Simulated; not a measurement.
## Run report: C$_{13}$H$_{12}$IO (charge −1), single-point calculation

System: C$_{13}$H$_{12}$IO ((4-methoxyphenyl)phenyliodonium), charge −1.
Method: RKS revPBE0-d4/STO-3G.

Some settings of this run were made unusual or wrong on purpose. The geometry comes from this level: PBE-D4/def2-SVP.

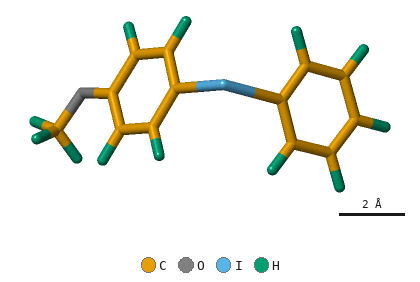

*The structure as given in the input (stick view, seen at a tilt).*

Input:
```yaml
crystal:
  periodic: [false, false, false]
  atoms:
    - {symbol: C, position_ang: [-4.957555, 1.121176, -0.348872]}
    - {symbol: O, position_ang: [-4.060895, 0.922892, 0.745386]}
    - {symbol: C, position_ang: [-2.952586, 0.194865, 0.572017]}
    - {symbol: C, position_ang: [-2.575572, -0.419409, -0.648240]}
    - {symbol: C, position_ang: [-1.392388, -1.163727, -0.722979]}
    - {symbol: C, position_ang: [-0.601950, -1.285683, 0.429015]}
    - {symbol: I, position_ang: [1.178815, -2.430465, 0.318331]}
    - {symbol: C, position_ang: [2.647776, -0.906835, -0.069137]}
    - {symbol: C, position_ang: [3.333603, -0.367055, 1.026036]}
    - {symbol: C, position_ang: [4.291430, 0.626314, 0.761480]}
    - {symbol: C, position_ang: [4.535404, 1.044838, -0.556210]}
    - {symbol: C, position_ang: [3.826674, 0.478587, -1.628188]}
    - {symbol: C, position_ang: [2.864162, -0.518128, -1.396913]}
    - {symbol: C, position_ang: [-0.949972, -0.691755, 1.657316]}
    - {symbol: C, position_ang: [-2.126391, 0.049466, 1.717888]}
    - {symbol: H, position_ang: [-5.375636, 0.155564, -0.705202]}
    - {symbol: H, position_ang: [-4.456122, 1.646684, -1.189343]}
    - {symbol: H, position_ang: [-5.776333, 1.752159, 0.039543]}
    - {symbol: H, position_ang: [-3.199597, -0.326600, -1.546807]}
    - {symbol: H, position_ang: [-1.108819, -1.638955, -1.673045]}
    - {symbol: H, position_ang: [3.144226, -0.700406, 2.056369]}
    - {symbol: H, position_ang: [4.850443, 1.068918, 1.599527]}
    - {symbol: H, position_ang: [5.290387, 1.820826, -0.750906]}
    - {symbol: H, position_ang: [4.023085, 0.805296, -2.660414]}
    - {symbol: H, position_ang: [2.313393, -0.968648, -2.234741]}
    - {symbol: H, position_ang: [-0.323438, -0.801512, 2.553898]}
    - {symbol: H, position_ang: [-2.442166, 0.531595, 2.654169]}
basis:
  gaussian: {orbitals: STO-3G}
total_charge: -1
hamiltonian: {xc: {name: revPBE0}, dispersion: d4}
```

Launched with:
```bash
dft run in.yaml --threads 6 --pin off --events-out ev --progress --plain --max-ram 7833MiB
```

The program's output:
```
Functional definition: revPBE0
  name "revPBE0"
  cite "Zhang & Yang, Phys. Rev. Lett. 80, 890 (1998) doi:10.1103/PhysRevLett.80.890"
  cite "Adamo & Barone, J. Chem. Phys. 110, 6158 (1999) doi:10.1063/1.478522"
  cite "Perdew, Burke & Ernzerhof, Phys. Rev. Lett. 77, 3865 (1996) doi:10.1103/PhysRevLett.77.3865"
  parameter a = 0.25
  parameter kappa = 1.245
  parameter beta = 0.06672455060314922
  exchange = (1 - a)*pbe_x(kappa = kappa, mu = beta*pi^2/3) + a*exact_x
  correlation = pbe_c(beta = beta)
1475 factors; integrals over basis functions are off by at most 4.0e-5 eV
mean field evaluation 1: about -201984.1217 eV, gradient 2.8e1 eV
mean field evaluation 2: about -201961.0865 eV, gradient 7.3e1 eV
mean field evaluation 4: about -201985.2383 eV, gradient 2.6e1 eV
mean field evaluation 8: about -201988.4907 eV, gradient 5.9e-1 eV
mean field evaluation 16: about -201988.3485 eV, gradient 1.0e-2 eV
mean field evaluation 32: about -201988.3485 eV, gradient 3.4e-5 eV
mean field evaluation 64: about -201988.0736 eV, gradient 6.9e0 eV
mean field -201988.34845770 eV, -7422.9348932004 hartree, gradient 3.4e-5 eV, S^2 0.000000; 9 other end points of the search recorded, 0 dependent functions left out
reference -201988.34849757 eV, -7422.9348946657 hartree; 76, 76 occupied and 33, 33 virtual orbitals, 1475 factors
Total energy: -201990.59326499 eV, -7423.0173883467 hartree
```

Outcome:

| quantity | value |
| --- | --- |
| outcome | converged |
| total energy | −201990.5933 eV |
| mean-field energy | −201988.3485 eV |
| dispersion energy | −2.2448 eV |
| SCF solution under orbital rotations | stable |
| hardware | 6 threads of Intel Xeon, 31 GiB of memory available, shared host |
| wall time | 6 s (CPU time 32 s) |
| peak memory | 0.54 GiB |

Diagnosis:

The input was spoiled on purpose: charge. The program still converged, but the numbers can't be taken as results for the intended system.
